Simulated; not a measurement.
**CH₄Si (triplet): inputs that go wrong at distance C1–H5 along a hydrogen transfer = 1.358 Å**

2 inputs are run for CH₄Si (triplet) as typed; the log has to tell whether the result can be used and what must change.

Program: an electronic-structure code, Gaussian basis. Level of theory: the settings change from run to run. These are calculated values, not measurements.

### Step 1. The geometry

The geometry derives from fragments relaxed apart (PBE0/def2-TZVP) and kept rigid, so it is no stationary point. A hydrogen atom is moved between rigid fragments.

6 atoms, charge 0, spin multiplicity 3.

Atoms are counted from 1 here; the program's logs count them from 0.

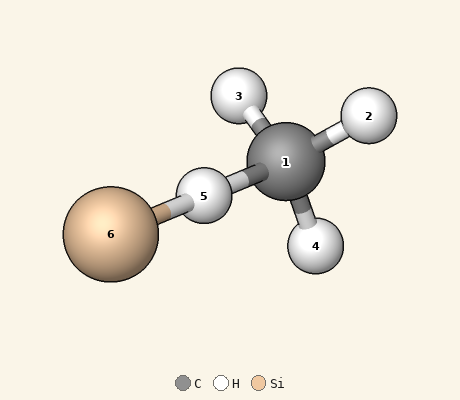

The structure; carbon grey, hydrogen white, silicon light orange; atoms are numbered from 1 in the order of the file.

As a file:

```xyz
6

C    -1.85567    0.00000    0.00000
H    -2.21888    1.02730    0.00000
H    -2.21888   -0.51365    0.88967
H    -2.21888   -0.51365   -0.88967
H    -0.49767    0.00000    0.00000
Si    1.05033    0.00000    0.00000
```

### Step 2. Try 1

The input, in.yaml:

```yaml
crystal:
  periodic: [false, false, false]
  atoms:
    - {symbol: C, position_ang: [-1.855671, 0.000000, 0.000000]}
    - {symbol: H, position_ang: [-2.218877, 1.027301, 0.000000]}
    - {symbol: H, position_ang: [-2.218877, -0.513650, 0.889668]}
    - {symbol: H, position_ang: [-2.218877, -0.513650, -0.889669]}
    - {symbol: H, position_ang: [-0.497671, 0.000000, 0.000000]}
    - {symbol: Si, position_ang: [1.050329, 0.000000, 0.000000]}
basis:
  gaussian: {orbitals: "6-31G*"}
magnetization: {spin_polarized: false, initial_magnetization: 2}
correlation: {method: sc_nevpt2, electrons: valence, active_space: {window: {electrons: 2, orbitals: 5}}}
output: {forces: true}
```

The run is started by

```console
> dft run in.yaml --threads 1 --pin off --events-out ev --progress --plain --max-ram 2393MiB
```

Output:

```text
Functional definition: HF
  name "HF"
  cite "Fock, Z. Phys. 61, 126 (1930) doi:10.1007/BF01340294"
  parent pbe
  exchange = exact_x
  correlation = 0
435 factors; integrals over basis functions are off by at most 9.1e-4 eV
mean field evaluation 1: about -8949.1855 eV, gradient 1.8e1 eV
mean field evaluation 2: about -8949.2014 eV, gradient 1.8e1 eV
mean field evaluation 4: about -8950.5578 eV, gradient 1.7e0 eV
mean field evaluation 8: about -8950.5801 eV, gradient 8.9e-3 eV
mean field evaluation 16: about -8950.5801 eV, gradient 7.6e-3 eV
mean field evaluation 32: about -8951.4733 eV, gradient 8.0e-5 eV
mean field evaluation 64: about -8950.5801 eV, gradient 2.2e-2 eV
mean field -8951.47327110 eV, -328.9605751865 hartree, gradient 2.5e-6 eV, S^2 2.000000; 6 other end points of the search recorded, 0 dependent functions left out
reference -8951.47327110 eV, -328.9605751865 hartree; 13, 11 occupied and 29, 31 virtual orbitals, 435 factors
state -8951.54085348 eV, -328.9630587932 hartree
state -8951.54085348 eV, -328.9630587932 hartree; corrected -8956.72167819 eV, -329.1534505895 hartree
WARN: 1 active orbitals are nearly empty or full. The corrections depend on them more than the energy does, and are more stable in an active space without them
the calculation of the forces begins
Error: an active orbital is full or empty, and SC-NEVPT2 has no forces then: leave it out of the active space
```

Wall time 1.5 s (1 thread of Arm Neoverse V2, shared host).

**Diagnosis.** The run stopped with an error. It says: «an active orbital is full or empty, and SC-NEVPT2 has no forces then: leave it out of the active space». Cure: drop the forces, or choose an active space whose orbitals are all partly filled.

### Step 3. Try 2

The input, in.yaml:

```yaml
crystal:
  periodic: [false, false, false]
  atoms:
    - {symbol: C, position_ang: [-1.855671, 0.000000, 0.000000]}
    - {symbol: H, position_ang: [-2.218877, 1.027301, 0.000000]}
    - {symbol: H, position_ang: [-2.218877, -0.513650, 0.889668]}
    - {symbol: H, position_ang: [-2.218877, -0.513650, -0.889669]}
    - {symbol: H, position_ang: [-0.497671, 0.000000, 0.000000]}
    - {symbol: Si, position_ang: [1.050329, 0.000000, 0.000000]}
basis:
  gaussian: {orbitals: cc-pVDZ}
magnetization: {spin_polarized: false, initial_magnetization: 2}
hamiltonian: {pseudopotentials: {relativity: scalar}}
correlation: {method: fic_mrcisd_q, electrons: outside_noble_gas}
output: {forces: true}
```

Same command.

Output:

```text
Error: this correlation method needs an active space: name one as the reference
```

It took 0.03 s on 1 thread of Arm Neoverse V2, shared host.

**Diagnosis.** The run was refused. This method needs an active space and has none. Fix: add an active_space block.

### Step 4. Summary

| try | level | ended | cause | time |
| --- | --- | --- | --- | --- |
| 1 | NEVPT2(2,5)/6-31G* | stopped by an error | an active orbital is full or empty, and SC-NEVPT2 has no forces then: leave it out of the active space | 1.5 s |
| 2 | 'fic_mrcisd_q'/cc-pVDZ | refused | this method needs an active space and has none | 0.03 s |

1 stopped by an error, 1 refused.
